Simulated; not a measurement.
## BN: 7 runs along one coordinate

System: BN (2 atoms in the cell).
Method: DFT PBE+D3(BJ), scalar-relativistic, plane waves, PAW, PAW set soft_1, no spin polarisation.

The 7 runs differ only in the geometry, by a shift of atoms along one path in a fixed cell. The shift s is measured from run 4: B1 moves along the Cartesian direction (0.00, 0.00, 1.00), and N2 with it in fixed proportion. The structure derives from a Materials Project entry.

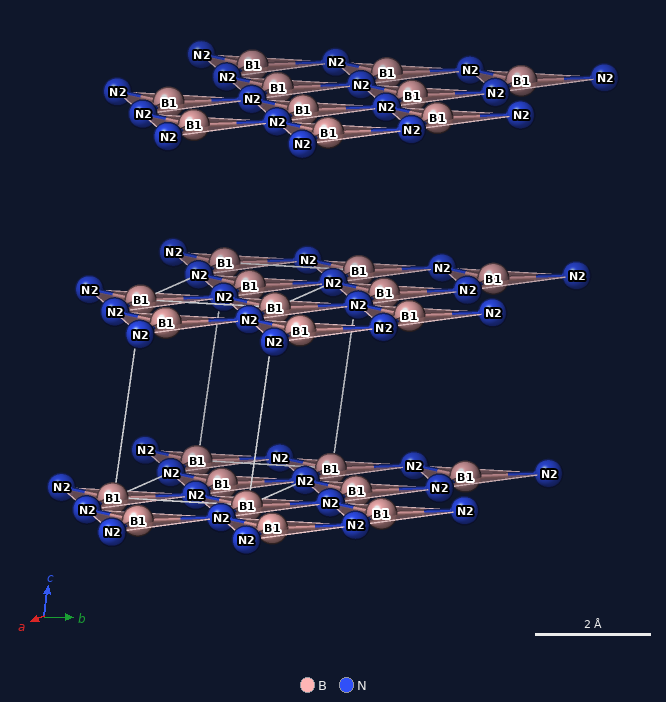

Figure 1. The structure of run 4 (polyhedral view of the cell 2 times as large as that of the calculation, set on its symmetry axes, repeated 2 × 2 × 2, seen slightly off an axis; polyhedra are completed across the faces of the cell; atoms are numbered from 1 in the order of the input).

## Input of run 4
```yaml
crystal:
  lattice:
    - [1.2528150304, 0.723313095, 3.2955578494]
    - [-1.2528150304, 0.723313095, 3.2955578494]
    - [0.0, -1.4466261901, 3.2955578494]
  atoms:
    - { symbol: B, position: [0.9720443526, 1.0135201674, 1.0135201674] }
    - { symbol: "N", position: [0.3540776039, 0.3220683544, 0.3220683544] }
basis:
  ecutwfc: 520.0
kpoints:
  mp_grid: { grid: [12, 12, 12] }
hamiltonian:
  xc: pbe
  pseudopotentials: { kind: paw, paw: { folder: soft_1 } }
  dispersion: d3bj
scf:
  occupations: { method: gaussian, width: 0.05 }
output:
  forces: true
  stress: true
  eigenvalues: true
```

Command:
```bash
dft run input.yaml --threads 1 --pin off --max-ram 2048MiB --backend cpu --events-out ev --progress --plain --runs-dir out
```

Lattice vectors (Å) and fractional positions of run 4:
```
   1.252815    0.723313    3.295558
  -1.252815    0.723313    3.295558
   0.000000   -1.446626    3.295558
B   0.972044  1.013520  1.013520
N   0.354078  0.322068  0.322068
```

Run 2 differs from it as follows:
```diff
-    - { symbol: B, position: [0.9720443526, 1.0135201674, 1.0135201674] }
-    - { symbol: "N", position: [0.3540776039, 0.3220683544, 0.3220683544] }
+    - { symbol: B, position: [0.9637503597, 1.0052261745, 1.0052261745] }
+    - { symbol: "N", position: [0.3604785508, 0.3284693012, 0.3284693012] }
```

## Results, with one run withheld

```csv
run,shift s of B1 (Å),"free energy per atom, from the lowest run given (meV)",pressure (GPa),gap on the mesh (eV),force along the path (eV/Å)
1,−0.1230,138.26,1.41,2.97,4.552
2,−0.0820,?,?,?,?
3,−0.0410,15.20,4.52,3.42,1.483
4,0.0000,0.00,4.89,3.50,0.003
5,0.0410,15.02,4.40,3.55,−1.469
6,0.0820,60.33,3.09,3.54,−2.955
7,0.1230,136.36,1.02,3.34,−4.468
```

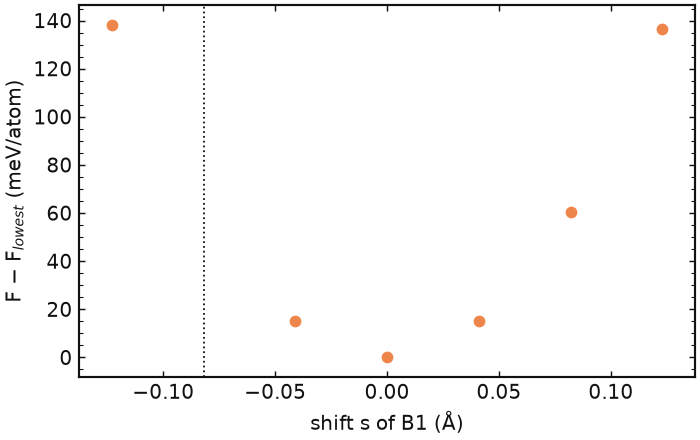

Figure 2. Free energy per atom of the runs given; the dotted line marks run 2.

Estimate the energy of run 2 from the others.

A cubic polynomial in the coordinate, fitted to the 6 runs given, misses them by at most 0.14 meV per atom. With x = s − 0.0137, it reads F = 1.5208 + 244.77 x + 9071.5 x² − 259.7 x³ (meV per atom). At run 2 it gives 61.41 meV per atom, and the run itself gives 61.01. The slope of the fit gives a force −dF/ds of 2.997 eV/Å along the path (summed over the atoms that move), and the printed forces give 2.993 eV/Å. The fit has its minimum at s = 0.0002 Å. The gap on the mesh lies between 2.97 eV (run 1) and 3.55 eV (run 5); run 2 has 3.29 eV. These are gaps of this functional on this mesh, which can miss the band edges; they aren't the measured gap.

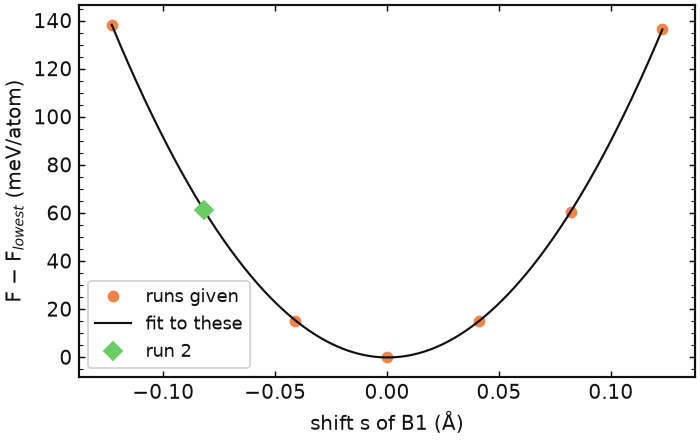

Figure 3. The fit and the withheld run.

## Output, shortened to warnings, some set-up lines, iterations and results (run 2)
```
Basis set: ecut = 520 eV, 499 PW (Γ), FFT grids on a1−a3, a2−a3, a3, exchange–correlation on 40×40×54 points (8 copies of the dense FFT grid, shifted against one another)
Symmetry: 2 space group operations
k-points: 476 of 1728 (time reversal used)
Initial density: superposition of atomic densities (chi_scale 0.1, normalization cell, long waves kept (reshape's long-wave potential 0.01 eV rms))
[...]
SCF iter   1: F=—  HF=-543.697170 eV  |F-HF|=—  |Δ(HF+E_count)|=         —  Δρ=1.50e-1  dr2=3.95e0  ethr=3.10e-3  ⟨swp⟩=4.1  Hψ=25736  notcnv=0
SCF iter   2: F=—  HF=-542.459126 eV  |F-HF|=—  |Δ(HF+E_count)|=    1.24e0  Δρ=7.30e-2  dr2=5.35e-1  ethr=3.10e-3  ⟨swp⟩=3.0  Hψ=12912  notcnv=0
SCF iter   3: F=—  HF=-542.322842 eV  |F-HF|=—  |Δ(HF+E_count)|=   1.36e-1  Δρ=2.43e-2  dr2=6.15e-2  ethr=3.10e-3  ⟨swp⟩=2.3  Hψ=8597  notcnv=0  defer=2
SCF iter   4: F=—  HF=-542.314638 eV  |F-HF|=—  |Δ(HF+E_count)|=   8.20e-3  Δρ=8.30e-3  dr2=6.70e-3  ethr=7.69e-4  ⟨swp⟩=2.0  Hψ=7106  notcnv=0
SCF iter   5: F=—  HF=-542.314506 eV  |F-HF|=—  |Δ(HF+E_count)|=   1.32e-4  Δρ=1.25e-3  dr2=1.39e-4  ethr=8.37e-5  ⟨swp⟩=2.7  Hψ=7215  notcnv=0
SCF iter   6: F=—  HF=-542.314543 eV  |F-HF|=—  |Δ(HF+E_count)|=   3.74e-5  Δρ=1.36e-4  dr2=1.58e-6  ethr=1.73e-6  ⟨swp⟩=2.0  Hψ=5641  notcnv=0
SCF iter   7: F=—  HF=-542.314548 eV  |F-HF|=—  |Δ(HF+E_count)|=   4.33e-6  Δρ=1.23e-5  dr2=1.40e-8  ethr=1.25e-9  ⟨swp⟩=6.7  Hψ=21488  notcnv=0
SCF iter   8: F=-542.314548 eV  HF=-542.314548 eV  |F-HF|=3.49e-11  |Δ(HF+E_count)|=   1.20e-8  Δρ=1.79e-6  dr2=3.00e-10  ethr=1.75e-10  ⟨swp⟩=2.0  Hψ=12697  notcnv=0
SCF 1 converged in 8 iterations: F = -542.314548 eV  dr2 = 3.00e-10
SCF converged after 8 iterations
Free energy (F): -542.314548 eV
Harris-Foulkes:  -542.314548 eV  (|F-HF|=3.49e-11)
Internal energy: -542.314548 eV  (E = F + TS)
E sigma→0 (E₀):  -542.314548 eV
Fermi energy:    6.451208 eV
--- Per-component energies (eV) ---
  E_band       = -18.008692
  E_kinetic    = 181.283199
  E_local      = -324.251205  (includes V_loc(G=0)·N_el)
  E_nonlocal   = 43.407509
  E_hartree    = 109.382569
  E_xc         = -91.939277
  E_vxc        = -113.388132  (∫ρ·V_xc dr)
  E_paw        = -207.064255  (= ΣΔE_a)
  E_vpaw       = -23.825286  (= ΣTr[D̂ρ^β])
  E_aug_tail   = -0.000024  (compensation charges beyond the density's cutoff)
  E_ewald      = -252.848242
  E_disp       = -0.284821  (pairwise vdW)
  E_smearing   = -0.000000  (= −TS)
  E_closure    = -0.000000  (closes the sum)
  Σ components = -542.314548   (vs F -542.314548, Δ=0.00e0)
--- Forces (eV/Å), atoms counted from 1 ---
  atom   1  B      4.28062528     2.47142016     1.68949495
  atom   2  N     -4.28063133    -2.47142365    -1.68950285
  max |Σ_I F_I| component: 7.90e-6 eV/Å
--- Stress (GPa, compression-positive) ---
       12.708926      11.447496      -5.560970
       11.447496      -0.509504      -3.210628
       -5.560978      -3.210632      -2.180017
  P = ⅓ Tr σ = 3.3398 GPa (33.398 kbar)
```

Cost: 7 timed runs behind this (PBE+D3(BJ) single point; inputs of 2 atoms) took 7.5 to 8.6 s of wall time each (median 7.6 s), on one thread of Intel Xeon Platinum 8488C (Sapphire Rapids). The hosts were shared, and the program was a development build.
